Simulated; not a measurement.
# C: single-point calculation

- system: C (slab, 20 atoms in the cell)
- method: DFT PBEsol, scalar-relativistic, plane waves, PAW, no spin polarisation

The structure derives from an entry of the Crystallography Open Database. It belongs to a series of runs on one base structure; here: the substrate alone at its places in the stack. Figures and captions count atoms from 1; the log counts them from 0 in places.

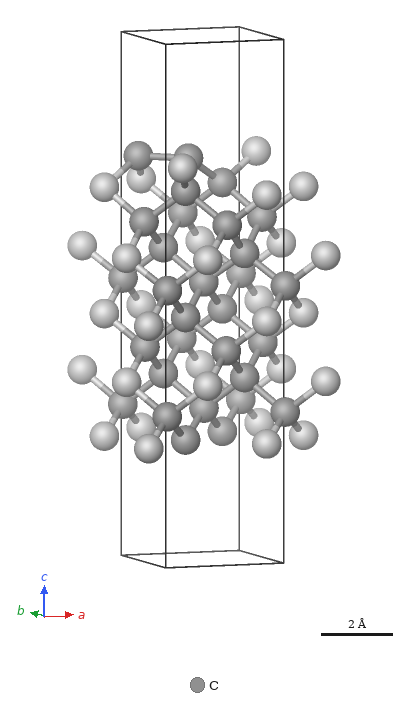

**Figure 1.** The structure (ball-and-stick view of the cell of the calculation, with the vacuum cut short, seen slightly off an axis; neighbours outside the cell are drawn fainter). An atom can appear more than once, as a periodic image. Near neighbours in the periodic cell (some may lie outside the picture): C has 2 C at 1.48 Å; C has 4 C at 1.48 to 1.58 Å; C has 3 C at 1.55 to 1.56 Å.

## The input
```yaml
crystal:
  lattice:
    - [3.5538092279, 0.0, 0.0]
    - [0.0, 3.5538092279, 0.0]
    - [0.0, 0.0, 31.5204005589]
  atoms:
    - { symbol: C, position: [0.2596837211, 0.2403140163, 0.2499099759] }
    - { symbol: C, position: [0.7596859837, 0.7403162789, 0.2499099759] }
    - { symbol: C, position: [0.5096193793, 0.4903806207, 0.2747277544] }
    - { symbol: C, position: [0.0097663958, -0.0097663958, 0.2747281078] }
    - { symbol: C, position: [0.7596889391, 0.2403110609, 0.303977874] }
    - { symbol: C, position: [0.2596934279, 0.7403065721, 0.3040494114] }
    - { symbol: C, position: [0.0091698545, 0.4897797735, 0.3318261801] }
    - { symbol: C, position: [0.5102202265, -0.0091698545, 0.3318261801] }
    - { symbol: C, position: [0.2596948013, 0.2402941265, 0.3601177257] }
    - { symbol: C, position: [0.7597058735, 0.7403051987, 0.3601177257] }
    - { symbol: C, position: [0.5083674178, 0.4916325822, 0.3882582525] }
    - { symbol: C, position: [0.0111014307, -0.0111014307, 0.3882584181] }
    - { symbol: C, position: [0.7597847161, 0.2402152839, 0.4156432886] }
    - { symbol: C, position: [0.2597707026, 0.7402292974, 0.4172731472] }
    - { symbol: C, position: [-0.00388626, 0.4765206636, 0.4447235713] }
    - { symbol: C, position: [0.5234793364, 0.00388626, 0.4447235713] }
    - { symbol: C, position: [0.2597506356, 0.2402662325, 0.4738056738] }
    - { symbol: C, position: [0.7597337675, 0.7402493644, 0.4738056738] }
    - { symbol: C, position: [0.4141043952, 0.5858956048, 0.4989070123] }
    - { symbol: C, position: [0.105380425, -0.105380425, 0.4989258334] }
basis:
  ecutwfc: 420
kpoints:
  mp_grid: { grid: [10, 10, 1] }
hamiltonian:
  xc: pbesol
scf:
  occupations: { method: gaussian, width: 0.1 }
output:
  forces: true
  stress: true
  eigenvalues: true
  write_density: true
  write_potential: true
  elf: true
  volumetric_format: npy
efield:
  axis: 3
  dipole_correction: true
  ramp_width: 0.04
```

Hardware: 4 threads of Arm Neoverse V1, 24 GiB of memory available, shared host.

Launched with:
```bash
dft run input.yaml --threads 4 --pin off --max-ram 10240MiB --backend cpu --events-out ev --progress --plain --runs-dir out
```

## Log
```
Engine: dft, aarch64-unknown-linux-gnu
Pseudopotentials: kind: paw
Pseudopotential: C, paw, valence charge 4, recommended cutoff 420 eV (normal), C.paw
Functional definition: PBEsol
  exchange = pbesol_x
  correlation = pbesol_c
Crystal: 20 atoms, lattice volume = 398.089 Å³
Basis set: ecut = 420 eV, 7717 PW (Γ), exchange–correlation on 48×48×432 points (8 copies of the dense FFT grid, shifted against one another)
Bands: 60, of which v1, the nominal top of the filled ones, is band 40 counted from 1 (39 counted from 0)
Symmetry: 2 space group operations
Space group: Cm (ITA 8), of the structure as read, at distance tolerance 7.4e-5 Å
k-points: 31 of 100 (time reversal used)
Non-local potential: C, projectors of the file, l = 0: 2, l = 1: 2, l = 2: 1
PAW form: soft (Blöchl's): semilocal exchange-correlation on the pseudo side does not see the compensation charge
PAW frozen core: C, regenerated for the run's functional, and the local potential with it (the file was generated under x = pbe(κ = 0.804, μ = 0.2195149727645171), c = pbe(β = 0.06672455060314922))
PAW one-centre angular grid: C, 110 points (default); XC on 64 Gauss nodes
Initial density: superposition of atomic densities (neutral atoms: chi_scale 0, normalization atom), corrected by the library's trained network
Initial wavefunctions: pseudopotential atomic-orbital guess
Functional: x = pbesol(κ = 0.804, μ = 0.12345679012345678), c = pbesol(β = 0.046)
SCF iter   1: F=—  HF=-4921.516020 eV  |F-HF|=—  |Δ(HF+E_count)|=         —  Δρ=8.49e-3  dr2=1.38e0  ethr=1.77e-3  p=0.086 e·Å  D=3.92e-2 V/Å  ΔV_dip=-1.24 eV  dr2_dipole=1.54e-1  V_vac-E_F(+/−)=5.60/6.84 eV  ⟨swp⟩=15.3  Hψ=14951  notcnv=0  defer=270
efield: sawtooth ramp at fractional position 0.8544 (placed from the atoms, in the widest stretch of the axis that holds none; the zero of the levels goes with the place), width 0.0400; the density the first Hamiltonian is built on has a dipole p = 0.086 e·Å; the dipole correction subtracts the counter field D = 3.92e-2 V/Å, which shifts the + side's vacuum level by -1.24 eV against the − side's; the planar-averaged density in the ramp window peaks in size at 1.6e-6 e/Å³
preconditioner: auto → LDOS  [metal: Δε(μ)=0.051 eV  Ē_g=15.154 eV  σ=0.100 eV  W_gap=0.28  n_scr=64 (ndim 8)  ℏωp=16.6 eV  f_vac=0.648  D(μ)=3.07/eV (n_scr^D=10)  β→1.0]
SCF iter   2: F=—  HF=-4921.400240 eV  |F-HF|=—  |Δ(HF+E_count)|=   1.16e-1  Δρ=4.35e-3  dr2=1.80e-1  ethr=1.72e-3  p=0.071 e·Å  D=3.22e-2 V/Å  ΔV_dip=-1.01 eV  dr2_dipole=3.12e-2  V_vac-E_F(+/−)=5.94/6.96 eV  ⟨swp⟩=3.1  Hψ=2868  notcnv=0  defer=455
SCF iter   3: F=—  HF=-4921.413095 eV  |F-HF|=—  |Δ(HF+E_count)|=   1.29e-2  Δρ=4.04e-3  dr2=2.11e-1  ethr=2.25e-4  p=0.108 e·Å  D=4.89e-2 V/Å  ΔV_dip=-1.54 eV  dr2_dipole=1.89e-3  V_vac-E_F(+/−)=5.55/7.09 eV  ⟨swp⟩=3.6  Hψ=3544  notcnv=0  defer=455
SCF iter   4: F=—  HF=-4921.368134 eV  |F-HF|=—  |Δ(HF+E_count)|=   4.50e-2  Δρ=8.79e-4  dr2=1.46e-2  ethr=2.25e-4  p=0.096 e·Å  D=4.35e-2 V/Å  ΔV_dip=-1.37 eV  dr2_dipole=4.60e-3  V_vac-E_F(+/−)=5.77/7.14 eV  ⟨swp⟩=2.1  Hψ=2926  notcnv=0  defer=456
SCF iter   5: F=—  HF=-4921.367532 eV  |F-HF|=—  |Δ(HF+E_count)|=   6.03e-4  Δρ=9.13e-4  dr2=7.25e-3  ethr=1.83e-5  p=0.117 e·Å  D=5.31e-2 V/Å  ΔV_dip=-1.67 eV  dr2_dipole=4.17e-7  V_vac-E_F(+/−)=5.54/7.21 eV  ⟨swp⟩=2.4  Hψ=2611  notcnv=0  defer=456
SCF iter   6: F=—  HF=-4921.366768 eV  |F-HF|=—  |Δ(HF+E_count)|=   7.64e-4  Δρ=6.77e-4  dr2=2.59e-3  ethr=9.07e-6  p=0.114 e·Å  D=5.19e-2 V/Å  ΔV_dip=-1.63 eV  dr2_dipole=1.12e-4  V_vac-E_F(+/−)=5.60/7.23 eV  ⟨swp⟩=2.3  Hψ=2360  notcnv=0  defer=456
SCF iter   7: F=—  HF=-4921.366488 eV  |F-HF|=—  |Δ(HF+E_count)|=   2.80e-4  Δρ=1.71e-4  dr2=1.91e-4  ethr=3.23e-6  p=0.116 e·Å  D=5.25e-2 V/Å  ΔV_dip=-1.66 eV  dr2_dipole=5.09e-5  V_vac-E_F(+/−)=5.59/7.25 eV  ⟨swp⟩=2.1  Hψ=2254  notcnv=0  defer=456
SCF iter   8: F=—  HF=-4921.366481 eV  |F-HF|=—  |Δ(HF+E_count)|=   6.75e-6  Δρ=7.55e-5  dr2=2.85e-5  ethr=2.39e-7  p=0.118 e·Å  D=5.38e-2 V/Å  ΔV_dip=-1.70 eV  dr2_dipole=8.63e-9  V_vac-E_F(+/−)=5.57/7.26 eV  ⟨swp⟩=2.9  Hψ=2575  notcnv=0  defer=456
SCF iter   9: F=—  HF=-4921.366747 eV  |F-HF|=—  |Δ(HF+E_count)|=   2.65e-4  Δρ=3.48e-5  dr2=9.41e-6  ethr=3.56e-8  p=0.119 e·Å  D=5.39e-2 V/Å  ΔV_dip=-1.70 eV  dr2_dipole=3.97e-7  V_vac-E_F(+/−)=5.57/7.27 eV  ⟨swp⟩=2.5  Hψ=2913  notcnv=0  defer=456
SCF iter  10: F=—  HF=-4921.366748 eV  |F-HF|=—  |Δ(HF+E_count)|=   1.59e-6  Δρ=1.82e-5  dr2=2.06e-6  ethr=1.18e-8  p=0.119 e·Å  D=5.42e-2 V/Å  ΔV_dip=-1.71 eV  dr2_dipole=8.88e-9  V_vac-E_F(+/−)=5.57/7.28 eV  ⟨swp⟩=2.3  Hψ=2354  notcnv=0  defer=456
SCF iter  11: F=—  HF=-4921.366750 eV  |F-HF|=—  |Δ(HF+E_count)|=   1.46e-6  Δρ=8.16e-6  dr2=2.85e-7  ethr=2.58e-9  p=0.119 e·Å  D=5.43e-2 V/Å  ΔV_dip=-1.71 eV  dr2_dipole=6.05e-11  V_vac-E_F(+/−)=5.57/7.28 eV  ⟨swp⟩=3.2  Hψ=2657  notcnv=0  defer=456
iter 12 met the thresholds in force, and the SCF goes on: an eigenvalue changes by 11.97 meV, over its tolerance of 10.00 meV (output.eigenvalues, Limitations)
SCF iter  12: F=-4921.366751 eV  HF=-4921.366750 eV  |F-HF|=2.99e-7  |Δ(HF+E_count)|=   6.18e-7  Δρ=3.15e-6  dr2=3.75e-8  ethr=1.25e-10  p=0.119 e·Å  D=5.43e-2 V/Å  ΔV_dip=-1.71 eV  dr2_dipole=1.20e-9  V_vac-E_F(+/−)=5.57/7.28 eV  ⟨swp⟩=32.0  Hψ=22956  notcnv=0
SCF iter  13: F=-4921.366751 eV  HF=-4921.366751 eV  |F-HF|=8.67e-8  |Δ(HF+E_count)|=   2.28e-7  Δρ=1.15e-6  dr2=3.85e-9  ethr=4.69e-11  p=0.119 e·Å  D=5.43e-2 V/Å  ΔV_dip=-1.71 eV  dr2_dipole=1.21e-11  V_vac-E_F(+/−)=5.57/7.28 eV  ⟨swp⟩=14.9  Hψ=15509  notcnv=0
SCF 1 converged in 13 iterations: F = -4921.366751 eV  dr2 = 3.85e-9
  greatest PAW one-centre occupation: 0.661 electrons in one spin orbital (limit 2), on the C atom at site 1 (counted from 0), in its partial waves of l = 0
```

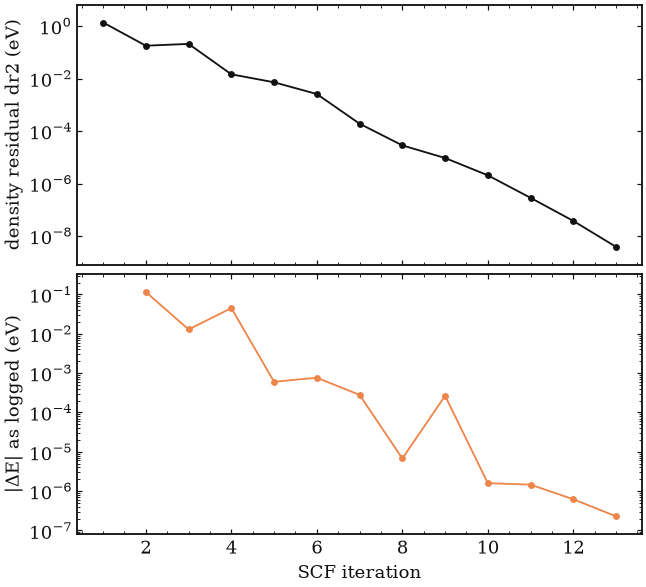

**Figure 2.** Convergence of the self-consistent field: density residual dr2 and size of the energy change against the SCF iteration. The residual falls almost steadily, with no more than small rises.

```
WARN: The output density's exchange-correlation potential varies sharply where the density is thin. Do not read a vacuum level from v_tot or v_xc, or from such a field of the output density. On a cell that repeats whose density bears no net charge and no dipole along the vacuum's axis use v_es (v_loc + v_h of the components); under efield.dipole_correction with no amplitude use v_es + v_field, which holds any external_charges[].barrier, or the levels of the report's work_function block, which leave it out; under a non-zero efield.amplitude the vacuum is tilted and has no level; on a cell that repeats and bears such a dipole with no correction it is tilted too, and efield.dipole_correction with no amplitude gives each side of its ramp a level where efield: is served; in a cell that repeats whose density bears a net charge (total_charge, or a fill off its count) it is curved and has none; of a slab under crystal.periodic whose density bears no net charge use v_es, which has a level on each side, short of where the two are joined; of another it falls or rises all the way out and has none; of a slab beside external_charges read slab_vacuum_level instead, which it has where they leave it neutral. The grid or the basis barely resolves most such structure, and the values can differ between equally converged runs; as a rule a tighter scf.convergence.dr2_threshold does not remove it. Where the density itself ripples (under the LDA too) a higher basis.ecutwfc lessens it. The files hold the spikes' plane waves up to the density's cutoff. Files: v_tot_of_output_density and the like, and their columns of v_z.tsv (output.write_potential); v_xc_of_output_density and the like, and their columns of v_comp_z.tsv (output.write_potential_components). Measured: with its Gaussian average of σ = 0.25 Å subtracted twice, the exchange-correlation potential is over 0.1 eV at 785 of the grid points where the equally averaged density (valence and model cores) is under 1e-3 e/Å³, and 0.306 eV at the most among them, at an averaged density of 4.2e-7 e/Å³. The input density's (outcome.potential() and, of a run that writes arrays, v_tot and v_xc) is over 0.1 eV, so measured, at 79 points of its own thin density, 0.159 eV at the most. See output.write_potential in the manual, Limitations
SCF converged after 13 iterations
an eigenvalue changed by more than its tolerance at an iteration that met the thresholds in force, so the SCF went on 1 time: the last check found none over its tolerance
Free energy (F): -4921.366751 eV
Harris-Foulkes:  -4921.366751 eV  (|F-HF|=8.67e-8)
Internal energy: -4921.355449 eV  (E = F + TS)
E sigma→0 (E₀):  -4921.361100 eV
Entropy (-TS):   -0.011302 eV (-0.565 meV/atom)
Fermi energy:    -0.738209 eV
Dipole field:    D = 0.054302 V/Å  (p = 0.119464 e·Å, saw-weighted, corrected)
Work function:   Φ+ = 5.5696 eV   Φ− = 7.2812 eV
Levels:          The Fermi level and band energies are counted from a zero that moves with the ramp; work functions are not
--- Per-component energies (eV) ---
  E_band       = -764.348341
  E_kinetic    = 1808.700682
  E_local      = -125445.672661  (includes V_loc(G=0)·N_el)
  E_nonlocal   = 535.070701
  E_hartree    = 61829.033458
  E_xc         = -955.272713
  E_vxc        = -1188.430098  (∫ρ·V_xc dr)
  E_paw        = -1903.925819  (= ΣΔE_a)
  E_vpaw       = -132.103274  (= ΣTr[D̂ρ^β])
  E_aug_tail   = 0.000165  (compensation charges beyond the density's cutoff)
  E_efield     = 0.003244  (sawtooth field / dipole correction)
  E_vefield    = 0.025950  (∫n·V_field dr)
  E_ewald      = 59210.285483
  E_core_change = 0.422010  (= ΣΔE_core)
  E_smearing   = -0.011302  (= −TS)
  E_closure    = -0.000000  (closes the sum)
  Σ components = -4921.366751   (vs F -4921.366751, Δ=0.00e0)
--- Forces (eV/Å), atoms counted from 1 ---
  atom   1  C      0.00022929    -0.00003561    -0.04964822
  atom   2  C      0.00003561    -0.00022929    -0.04964822
  atom   3  C      0.00184198    -0.00184198     0.04802182
  atom   4  C     -0.00210160     0.00210160     0.04804717
  atom   5  C      0.00059165    -0.00059165    -0.01819445
  atom   6  C      0.00027409    -0.00027409    -0.01902941
  atom   7  C      0.00192526     0.00150165     0.01061587
  atom   8  C     -0.00150165    -0.00192526     0.01061587
  atom   9  C      0.00272465    -0.00076053    -0.00177172
  atom  10  C      0.00076053    -0.00272465    -0.00177172
  atom  11  C      0.01523956    -0.01523956    -0.01760731
  atom  12  C     -0.01140733     0.01140733    -0.01882095
  atom  13  C     -0.00389867     0.00389867    -0.14636688
  atom  14  C     -0.00182379     0.00182379     0.00494459
  atom  15  C     -0.06333990    -0.05122899     0.28231816
  atom  16  C      0.05122899     0.06333990     0.28231816
  atom  17  C      0.00376573    -0.00649010     2.01332405
  atom  18  C      0.00649010    -0.00376573     2.01332405
  atom  19  C     -2.59051954     2.59051954    -2.18950526
  atom  20  C      2.58948734    -2.58948734    -2.20108721
  max |Σ_I F_I| component: 7.84e-5 eV/Å
--- Stress (GPa, compression-positive) ---
       -3.523159       4.478331      -0.002966
        4.478331      -3.523159       0.002966
       -0.002966       0.002966      -1.377962
  P = ⅓ Tr σ = -2.8081 GPa (-28.081 kbar)
--- Band table (eV; the first three rows and the last of 31) ---
  k-point 0: bands = ["-22.4062", "-21.3452", "-19.7529", "-17.6028", "-14.9652", "-13.7530", "-13.7201", "-13.6915", "-13.6705", "-13.3371", "-13.1992", "-13.1297", "-12.7172", "-11.9644", "-11.9360", "-11.0454", "-9.4057", "-9.1957", "-9.0227", "-8.7872", "-8.6493", "-8.3763", "-8.0286", "-7.4884", "-7.1516", "-7.0650", "-6.7622", "-6.7521", "-6.1561", "-5.8824", "-5.0494", "-4.9226", "-4.2611", "-3.4659", "-3.1420", "-2.5880", "-2.3797", "-1.9001", "-1.7444", "-0.8978", "-0.6256", "-0.4623", "2.7249", "3.1838", "3.2318", "3.8002", "3.8293", "4.0351", "4.3931", "4.7639", "4.9281", "4.9525", "4.9911", "5.2655", "5.3859", "5.7264", "6.0049", "6.3157", "6.4058", "6.7493"]
  k-point 1: bands = ["-22.3135", "-21.2541", "-19.6657", "-17.5258", "-15.2652", "-14.8903", "-14.3770", "-13.8057", "-13.7023", "-13.4419", "-12.8646", "-12.3410", "-12.1835", "-11.9383", "-11.5517", "-10.8374", "-9.7046", "-9.4522", "-9.1268", "-8.5847", "-8.2260", "-8.1244", "-7.9640", "-7.4449", "-7.3386", "-7.2376", "-6.9334", "-6.6664", "-6.2897", "-5.9806", "-5.3403", "-4.8634", "-4.4590", "-3.7682", "-2.9436", "-2.6599", "-2.5112", "-2.1816", "-1.7050", "-0.8387", "-0.6734", "-0.3873", "2.6506", "3.5675", "3.6213", "3.7899", "4.1462", "4.4061", "4.5756", "4.6591", "5.0546", "5.2297", "5.3717", "5.4283", "5.5835", "5.7481", "6.1922", "6.4327", "6.5142", "6.8147"]
  k-point 2: bands = ["-22.0358", "-20.9817", "-19.4062", "-17.3190", "-16.6387", "-15.7496", "-14.7492", "-14.4321", "-13.7839", "-13.3949", "-12.7810", "-12.0785", "-11.8416", "-11.1307", "-10.5543", "-10.4351", "-9.9581", "-9.5675", "-9.2217", "-8.6571", "-8.1151", "-7.9315", "-7.7211", "-7.4927", "-7.4073", "-7.2447", "-7.0477", "-6.8078", "-6.3728", "-6.1105", "-5.9768", "-4.9910", "-4.7021", "-4.4039", "-3.2732", "-2.8329", "-2.6238", "-2.3073", "-1.8003", "-0.7622", "-0.6432", "-0.2259", "2.4091", "3.6620", "4.5076", "4.6706", "4.7178", "4.8505", "5.1093", "5.2783", "5.5674", "5.7170", "5.8428", "6.0289", "6.0903", "6.3782", "6.5902", "6.6772", "6.8195", "7.2753"]
  k-point 30: bands = ["-18.0308", "-17.9463", "-17.9276", "-17.9051", "-17.3657", "-17.1488", "-17.1315", "-16.7142", "-15.9610", "-15.5354", "-14.6503", "-13.7909", "-12.9974", "-12.9966", "-12.7488", "-11.6492", "-10.6103", "-10.5014", "-10.1923", "-8.6495", "-8.1187", "-7.5738", "-7.0966", "-6.3880", "-5.4192", "-5.3012", "-4.9359", "-4.5264", "-4.4503", "-4.2510", "-4.1298", "-4.0901", "-4.0782", "-4.0407", "-3.8903", "-3.5575", "-2.1645", "-1.9480", "-1.2921", "-1.1111", "-0.1758", "0.4540", "3.2921", "6.4329", "6.9118", "6.9680", "6.9813", "7.0567", "7.1290", "7.2207", "7.5245", "7.5611", "7.7224", "7.8755", "7.8784", "7.9676", "7.9767", "8.1176", "8.2145", "8.4272"]
```

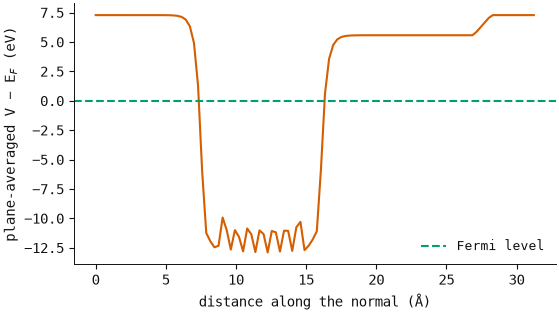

**Figure 3.** Plane average of the electrostatic potential energy of an electron across the cell, from the Fermi level. The vacuum level lies 5.57 eV above the Fermi level on the upper side and 7.28 eV on the lower.

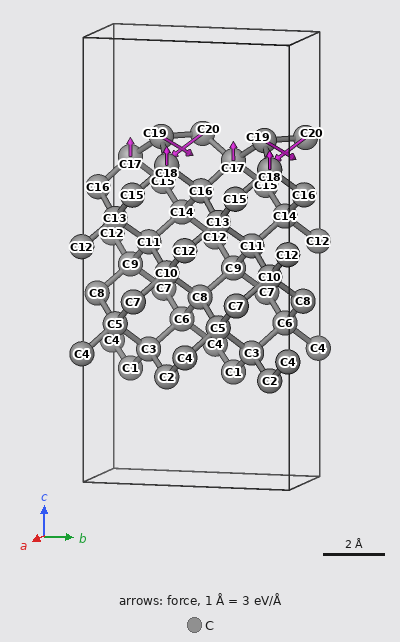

**Figure 4.** Forces on the atoms as pink arrows (ball-and-stick view of the 1 × 2 repeat of the cell, with the vacuum cut short, seen slightly off an axis; atoms are numbered from 1 in the order of the input); the smallest are left out. The largest act on C19, C20 (4.27 eV/Å); C17, C18 (2.01 eV/Å). The geometry is not a stationary point of this energy.

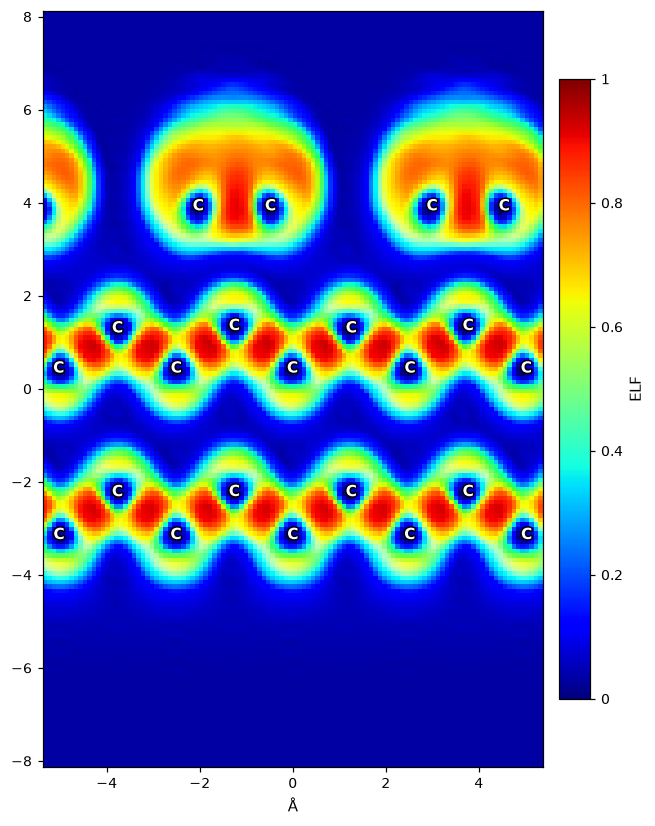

**Figure 5.** ELF on the (110) plane of the calculation cell, a cut from vacuum to vacuum. Atoms in the plane: C. In a PAW calculation such maps are meaningful between the atoms, not at the nuclei.

## Results in brief

```tsv
quantity	value
outcome	converged
electrons treated	80
free energy	−4921.3668 eV
work function, top face	5.57 eV
work function, bottom face	7.28 eV
Fermi energy	−0.738 eV
gap on the k-point mesh	none (metallic)
work function (upper face)	5.57 eV
largest force (length of the vector)	4.273 eV/Å
wall time	47 s (CPU time 3.1 min)
peak memory	1.1 GiB
```

## Notes

Warnings of the run: the exchange-correlation potential is rough where the density is thin.
